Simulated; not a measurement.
## Al12HCl: single-point calculation

The run: single-point calculation of Al12HCl (slab, 14 atoms in the cell). Method and program: DFT PBE, scalar-relativistic, plane waves, PAW, PAW set soft_1, no spin polarisation.

The structure derives from an entry of the Crystallography Open Database.

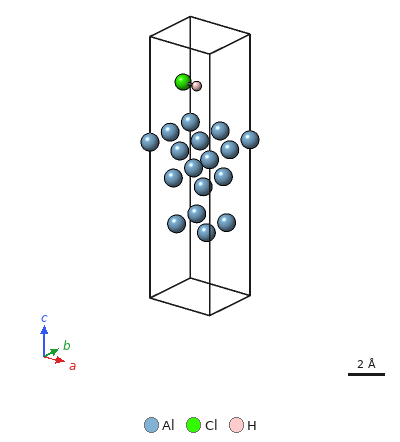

Fig. 1: The structure as given in the input (ball-and-stick view of the cell of the calculation, with the vacuum cut short, seen slightly off an axis). An atom can appear more than once, as a periodic image.

## Input
```yaml
crystal:
  lattice:
    - [5.7135165839, 0.0, 0.0]
    - [-2.8567582919, 4.9480505066, 0.0]
    - [0.0, 0.0, 22.6013781961]
  atoms:
    - { symbol: Al, position: [0.3333333333, 0.1666666667, 0.1769803578] }
    - { symbol: Al, position: [0.3333333333, 0.6666666667, 0.1769803578] }
    - { symbol: Al, position: [0.8333333333, 0.1666666667, 0.1769803578] }
    - { symbol: Al, position: [0.8333333333, 0.6666666667, 0.1769803578] }
    - { symbol: Al, position: [0.1666666667, 0.3333333333, 0.2787759138] }
    - { symbol: Al, position: [0.1666666667, 0.8333333333, 0.2787759138] }
    - { symbol: Al, position: [0.6666666667, 0.3333333333, 0.2787759138] }
    - { symbol: Al, position: [0.6666666667, 0.8333333333, 0.2787759138] }
    - { symbol: Al, position: [0.0, 0.0, 0.3805687477] }
    - { symbol: Al, position: [0.0, 0.5, 0.3805687477] }
    - { symbol: Al, position: [0.5, 0.0, 0.3805687477] }
    - { symbol: Al, position: [0.5, 0.5, 0.3805687477] }
    - { symbol: Cl, position: [0.3871098052, 0.25, 0.5398510697] }
    - { symbol: H, position: [0.6128901948, 0.25, 0.5398510697] }
basis:
  ecutwfc: 420
kpoints:
  mp_grid: { grid: [6, 6, 1] }
hamiltonian:
  xc: pbe
  pseudopotentials: { kind: paw, paw: { folder: soft_1 } }
scf:
  occupations: { method: gaussian, width: 0.1 }
output:
  forces: true
  eigenvalues: true
  write_density: true
  write_potential: true
  elf: true
  volumetric_format: npy
efield:
  axis: 3
  dipole_correction: true
  ramp_width: 0.04
```

Run on 1 thread of AMD EPYC (Zen 5), 32 GiB of memory available, shared host.

Launched with:
```bash
dft run input.yaml --threads 1 --pin off --max-ram 3072MiB --backend cpu --events-out ev --progress --plain --runs-dir out
```

## Log
```
Engine: dft, x86_64-unknown-linux-gnu
Pseudopotentials: kind: paw
Pseudopotential: Al, paw, valence charge 3, recommended cutoff 420 eV (normal), [file]
Pseudopotential: Cl, paw, valence charge 7, recommended cutoff 420 eV (normal), [file]
Pseudopotential: H, paw, valence charge 1, recommended cutoff 420 eV (normal), [file]
Functional definition: PBE
  parameter kappa = 0.804
  parameter beta = 0.06672455060314922
  exchange = pbe_x(kappa = kappa, mu = beta*pi^2/3)
  correlation = pbe_c(beta = beta)
Crystal: 14 atoms, lattice volume = 638.958 Å³
Basis set: ecut = 420 eV, 12591 PW (Γ), exchange–correlation on 80×80×320 points (8 copies of the dense FFT grid, shifted against one another)
Bands: 36, of which v1, the nominal top of the filled ones, is band 22 counted from 1 (21 counted from 0)
Symmetry: 1 space group operations
Space group: P1 (ITA 1), of the structure as read, at distance tolerance 8.6e-5 Å
k-points: 20 of 36 (time reversal used)
Non-local potential: Al, projectors of the file, l = 0: 2, l = 1: 2, l = 2: 1
Non-local potential: Cl, projectors of the file, l = 0: 2, l = 1: 2, l = 2: 1
Non-local potential: H, projectors of the file, l = 0: 2, l = 1: 1
PAW form: soft (Blöchl's): semilocal exchange-correlation on the pseudo side does not see the compensation charge
PAW one-centre angular grid: Al, 110 points (default); XC on 64 Gauss nodes
PAW one-centre angular grid: Cl, 110 points (default); XC on 64 Gauss nodes
PAW one-centre angular grid: H, 110 points (default); XC on 64 Gauss nodes
Initial wavefunctions: pseudopotential atomic-orbital guess
Functional: x = pbe(κ = 0.804, μ = 0.2195149727645171), c = pbe(β = 0.06672455060314922)
SCF iter   1: F=—  HF=-7545.978814 eV  |F-HF|=—  |Δ(HF+E_count)|=         —  Δρ=1.95e-2  dr2=1.34e1  ethr=3.10e-3  p=-0.000 e·Å  D=-1.71e-7 V/Å  ΔV_dip=0.00 eV  dr2_dipole=6.37e-3  V_vac-E_F(+/−)=6.44/6.44 eV  ⟨swp⟩=9.4  Hψ=4529  notcnv=0  defer=3
efield: sawtooth ramp at fractional position 0.8384 (placed from the atoms, in the widest stretch of the axis that holds none; the zero of the levels goes with the place), width 0.0400; the density the first Hamiltonian is built on has a dipole p = -0.000 e·Å; the dipole correction subtracts the counter field D = -1.71e-7 V/Å, which shifts the + side's vacuum level by +0.00 eV against the − side's; the planar-averaged density in the ramp window peaks in size at 7.2e-7 e/Å³
preconditioner: auto → LDOS  [metal: Δε(μ)=0.091 eV  Ē_g=6.627 eV  σ=0.100 eV  W_gap=0.45  n_scr=66 (ndim 8)  ℏωp=9.5 eV  f_vac=0.475  D(μ)=6.04/eV (n_scr^D=26)  β→1.0]
SCF iter   2: F=—  HF=-7543.750443 eV  |F-HF|=—  |Δ(HF+E_count)|=    2.23e0  Δρ=1.01e-2  dr2=2.56e0  ethr=3.10e-3  p=0.077 e·Å  D=2.17e-2 V/Å  ΔV_dip=-0.49 eV  dr2_dipole=6.15e-3  V_vac-E_F(+/−)=2.90/3.39 eV  ⟨swp⟩=5.2  Hψ=1899  notcnv=0  defer=107
SCF iter   3: F=—  HF=-7543.480593 eV  |F-HF|=—  |Δ(HF+E_count)|=   2.70e-1  Δρ=2.24e-3  dr2=1.43e-1  ethr=3.10e-3  p=0.008 e·Å  D=2.24e-3 V/Å  ΔV_dip=-0.05 eV  dr2_dipole=1.30e-4  V_vac-E_F(+/−)=4.12/4.17 eV  ⟨swp⟩=3.2  Hψ=1578  notcnv=0  defer=127
SCF iter   4: F=—  HF=-7543.461190 eV  |F-HF|=—  |Δ(HF+E_count)|=   1.94e-2  Δρ=7.40e-4  dr2=6.95e-3  ethr=3.26e-4  p=0.024 e·Å  D=6.71e-3 V/Å  ΔV_dip=-0.15 eV  dr2_dipole=4.33e-6  V_vac-E_F(+/−)=3.82/3.97 eV  ⟨swp⟩=2.1  Hψ=1069  notcnv=0  defer=127
SCF iter   5: F=—  HF=-7543.459844 eV  |F-HF|=—  |Δ(HF+E_count)|=   1.35e-3  Δρ=2.25e-4  dr2=3.17e-4  ethr=1.58e-5  p=0.019 e·Å  D=5.39e-3 V/Å  ΔV_dip=-0.12 eV  dr2_dipole=4.59e-7  V_vac-E_F(+/−)=3.81/3.93 eV  ⟨swp⟩=2.0  Hψ=1029  notcnv=0  defer=127
SCF iter   6: F=—  HF=-7543.459989 eV  |F-HF|=—  |Δ(HF+E_count)|=   1.45e-4  Δρ=5.99e-5  dr2=2.96e-5  ethr=7.20e-7  p=0.019 e·Å  D=5.36e-3 V/Å  ΔV_dip=-0.12 eV  dr2_dipole=1.83e-8  V_vac-E_F(+/−)=3.81/3.93 eV  ⟨swp⟩=2.7  Hψ=1358  notcnv=0  defer=107
SCF iter   7: F=—  HF=-7543.459917 eV  |F-HF|=—  |Δ(HF+E_count)|=   7.23e-5  Δρ=2.00e-5  dr2=4.74e-6  ethr=6.72e-8  p=0.020 e·Å  D=5.58e-3 V/Å  ΔV_dip=-0.13 eV  dr2_dipole=1.06e-7  V_vac-E_F(+/−)=3.80/3.93 eV  ⟨swp⟩=2.0  Hψ=1031  notcnv=0  defer=107
SCF iter   8: F=—  HF=-7543.459918 eV  |F-HF|=—  |Δ(HF+E_count)|=   7.18e-7  Δρ=4.89e-6  dr2=3.61e-7  ethr=1.08e-8  p=0.019 e·Å  D=5.50e-3 V/Å  ΔV_dip=-0.12 eV  dr2_dipole=7.31e-10  V_vac-E_F(+/−)=3.80/3.92 eV  ⟨swp⟩=2.1  Hψ=1006  notcnv=0  defer=107
SCF iter   9: F=-7543.459918 eV  HF=-7543.459918 eV  |F-HF|=6.96e-8  |Δ(HF+E_count)|=   2.70e-7  Δρ=1.31e-6  dr2=1.35e-8  ethr=2.27e-10  p=0.019 e·Å  D=5.50e-3 V/Å  ΔV_dip=-0.12 eV  dr2_dipole=2.07e-11  V_vac-E_F(+/−)=3.80/3.92 eV  ⟨swp⟩=36.2  Hψ=8664  notcnv=0
SCF 1 converged in 9 iterations: F = -7543.459918 eV  dr2 = 1.35e-8
  greatest PAW one-centre occupation: 0.903 electrons in one spin orbital (limit 2), on the Cl atom at site 12 (counted from 0), in its partial waves of l = 0
WARN: The output density's exchange-correlation potential varies sharply where the density is thin. Do not read a vacuum level from v_tot or v_xc, or from such a field of the output density. On a cell that repeats whose density bears no net charge and no dipole along the vacuum's axis use v_es (v_loc + v_h of the components); under efield.dipole_correction with no amplitude use v_es + v_field, which holds any external_charges[].barrier, or the levels of the report's work_function block, which leave it out; under a non-zero efield.amplitude the vacuum is tilted and has no level; on a cell that repeats and bears such a dipole with no correction it is tilted too, and efield.dipole_correction with no amplitude gives each side of its ramp a level where efield: is served; in a cell that repeats whose density bears a net charge (total_charge, or a fill off its count) it is curved and has none; of a slab under crystal.periodic whose density bears no net charge use v_es, which has a level on each side, short of where the two are joined; of another it falls or rises all the way out and has none; of a slab beside external_charges read slab_vacuum_level instead, which it has where they leave it neutral. The grid or the basis barely resolves most such structure, and the values can differ between equally converged runs; as a rule a tighter scf.convergence.dr2_threshold does not remove it. Where the density itself ripples (under the LDA too) a higher basis.ecutwfc lessens it. The files hold the spikes' plane waves up to the density's cutoff. Files: v_tot_of_output_density and the like, and their columns of v_z.tsv (output.write_potential); v_xc_of_output_density and the like, and their columns of v_comp_z.tsv (output.write_potential_components). Measured: with its Gaussian average of σ = 0.25 Å subtracted twice, the exchange-correlation potential is over 0.1 eV at 2520 of the grid points where the equally averaged density (valence and model cores) is under 1e-3 e/Å³, and 1.17 eV at the most among them, at an averaged density of 4.0e-4 e/Å³. The input density's (outcome.potential() and, of a run that writes arrays, v_tot and v_xc) is over 0.1 eV, so measured, at 2613 points of its own thin density, 1.17 eV at the most. See output.write_potential in the manual, Limitations
SCF converged after 9 iterations
Free energy (F): -7543.459918 eV
Harris-Foulkes:  -7543.459918 eV  (|F-HF|=6.96e-8)
Internal energy: -7543.428170 eV  (E = F + TS)
E sigma→0 (E₀):  -7543.444044 eV
Entropy (-TS):   -0.031748 eV (-2.268 meV/atom)
Fermi energy:    0.220642 eV
Dipole field:    D = 0.005506 V/Å  (p = 0.019442 e·Å, saw-weighted, corrected)
Work function:   Φ+ = 3.7999 eV   Φ− = 3.9243 eV
Levels:          The Fermi level and band energies are counted from a zero that moves with the ramp; work functions are not
--- Per-component energies (eV) ---
  E_band       = -206.574931
  E_kinetic    = 422.430449
  E_local      = -7847.305342  (includes V_loc(G=0)·N_el)
  E_nonlocal   = 153.599773
  E_hartree    = 3788.117098
  E_xc         = -559.925968
  E_vxc        = -466.168468  (∫ρ·V_xc dr)
  E_paw        = -6292.427358  (= ΣΔE_a)
  E_vpaw       = -45.542633  (= ΣTr[D̂ρ^β])
  E_aug_tail   = -0.000834  (compensation charges beyond the density's cutoff)
  E_efield     = 0.000054  (sawtooth field / dipole correction)
  E_vefield    = 0.176266  (∫n·V_field dr)
  E_ewald      = 2792.083958
  E_smearing   = -0.031748  (= −TS)
  E_closure    = -0.000000  (closes the sum)
  Σ components = -7543.459918   (vs F -7543.459918, Δ=0.00e0)
--- Forces (eV/Å), atoms counted from 1 ---
  atom   1  Al    -0.00097977     0.00051681    -0.00208763
  atom   2  Al    -0.00183139    -0.00122819    -0.00164345
  atom   3  Al     0.00106076     0.00045368     0.00006979
  atom   4  Al     0.00161802    -0.00004446    -0.00182594
  atom   5  Al     0.00875287    -0.00027650    -0.00677792
  atom   6  Al    -0.00057974     0.00484688    -0.00920952
  atom   7  Al    -0.00909261     0.00032558    -0.00492870
  atom   8  Al     0.00065197    -0.00481961     0.00751442
  atom   9  Al     0.01393462    -0.00368138    -0.01750658
  atom  10  Al     0.00257672     0.00817891    -0.00739631
  atom  11  Al    -0.01460990    -0.00722059    -0.02789126
  atom  12  Al    -0.00185571    -0.00711802    -0.00538403
  atom  13  Cl     0.00772015     0.00795778     0.09404537
  atom  14  H     -0.00740930     0.00211011    -0.01698719
  max |Σ_I F_I| component: 4.33e-5 eV/Å
--- Band table (eV; the first three rows and the last of 20) ---
  k-point 0: bands = ["-17.3621", "-10.3413", "-8.6382", "-7.8779", "-5.9606", "-4.4787", "-4.4705", "-4.4684", "-4.4439", "-4.4387", "-4.4372", "-4.2676", "-4.1673", "-3.0592", "-3.0568", "-3.0557", "-2.7734", "-2.5149", "-2.5139", "-2.5010", "-0.1709", "-0.1680", "-0.1616", "0.0624", "0.0674", "0.0744", "0.7135", "2.1259", "2.7925", "2.8053", "2.8233", "2.8393", "2.8607", "2.8629", "3.5538", "3.9297"]
  k-point 1: bands = ["-17.3616", "-10.1742", "-8.4724", "-7.8801", "-6.2224", "-5.7973", "-5.2538", "-5.2525", "-4.5778", "-4.2621", "-4.1862", "-3.6169", "-3.6072", "-3.3510", "-3.3499", "-2.6206", "-2.5081", "-1.7574", "-1.6954", "-1.6905", "-0.7772", "-0.7685", "-0.6154", "0.8601", "0.9989", "1.0118", "1.1009", "1.9888", "2.0294", "2.0635", "2.3155", "3.6911", "3.8215", "3.8307", "3.9926", "4.1907"]
  k-point 2: bands = ["-17.3605", "-9.6739", "-7.9768", "-7.8839", "-7.6907", "-6.0121", "-5.7366", "-5.7356", "-5.3127", "-4.2910", "-4.2295", "-4.0790", "-4.0463", "-3.3109", "-2.1637", "-2.0462", "-2.0437", "-1.3021", "-1.2932", "-0.4130", "-0.1626", "-0.1601", "0.1332", "1.2919", "1.4047", "1.4346", "1.6594", "1.8967", "1.9034", "2.4707", "2.5800", "2.5868", "3.3893", "3.6534", "3.6621", "4.0982"]
  k-point 19: bands = ["-17.3587", "-8.8457", "-8.8428", "-7.9303", "-7.1534", "-7.1499", "-5.8982", "-5.8975", "-4.6110", "-4.4769", "-4.2735", "-4.2652", "-4.1549", "-4.0678", "-1.6787", "-1.6741", "-1.4330", "-1.3642", "-0.2703", "-0.2692", "0.0035", "0.0056", "1.1588", "1.1601", "1.5260", "1.5301", "1.8626", "1.8658", "1.9029", "2.0022", "2.8576", "2.8969", "3.4992", "4.0910", "4.1023", "4.3059"]
```

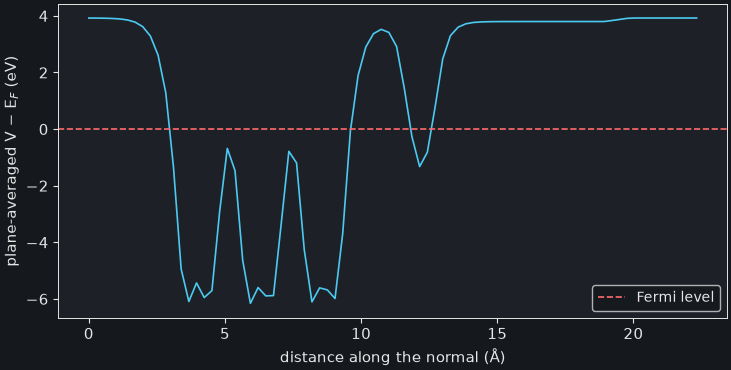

Fig. 2: Plane average of the electrostatic potential energy of an electron across the cell, from the Fermi level. The vacuum level lies 3.80 eV above the Fermi level on the upper side and 3.92 eV on the lower.

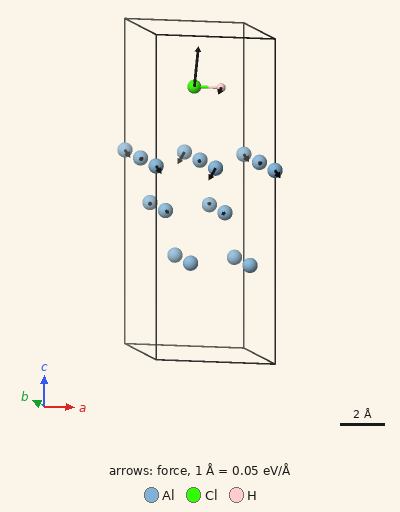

Fig. 3: Forces on the atoms as black arrows (ball-and-stick view of the cell of the calculation, with the vacuum cut short, seen slightly off an axis); the smallest are left out. The largest act on Cl13 (0.09 eV/Å); Al11 (0.03 eV/Å). Atoms are counted from 1 in the order of the input and aren't labelled in the picture. The geometry is not a stationary point of this energy.

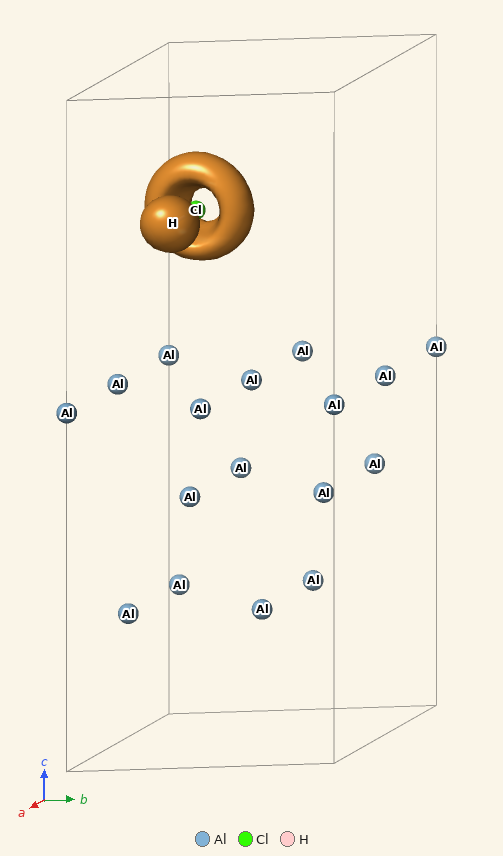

Fig. 4: Isosurface of the ELF at 0.85 (orange), seen slightly off an axis. Only the valence region is drawn (cores and ρ < 0.01 e/Å³ removed). Sticks mark near contacts. Along the contacts the grid gives the following. Cl–H (1.29 Å): the ELF climbs to about 1 towards the hydrogen, as it does in any bond to H; a covalent bond by its length. Al–Al (2.83 Å): the ELF peaks at about 0.65 between the atoms. The fields are those of the smooth PAW valence density.

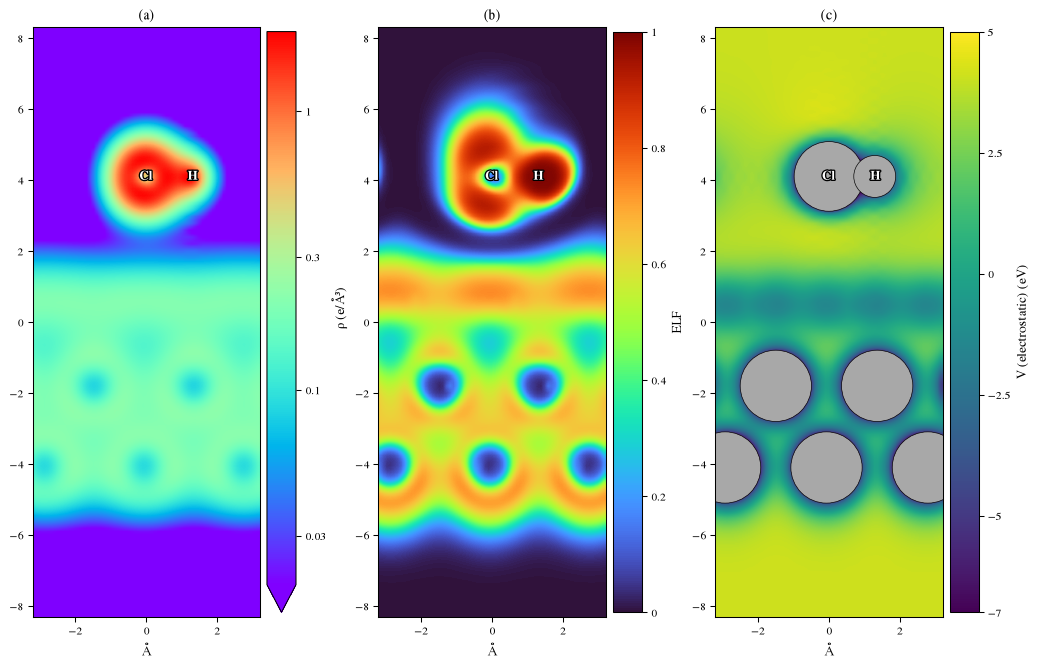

Fig. 5: (a) valence pseudo-density; (b) electron localisation function; (c) electrostatic potential (local pseudopotential plus Hartree) felt by an electron on the (010) plane of the calculation cell, a cut from vacuum to vacuum. Grey discs, where drawn, cover atomic cores. Atoms in the plane: Cl and H. The density dies away to nearly zero in the vacuum.

## Summary

```csv
quantity,value
outcome,converged
electrons treated,44
free energy,−7543.4599 eV
"work function, top face",3.80 eV
"work function, bottom face",3.92 eV
Fermi energy,0.221 eV
gap on the k-point mesh,none (metallic)
work function (upper face),3.80 eV
largest force (length of the vector),0.095 eV/Å
wall time,20 s
peak memory,0.83 GiB
```

The program warns: the exchange-correlation potential is rough where the density is thin.
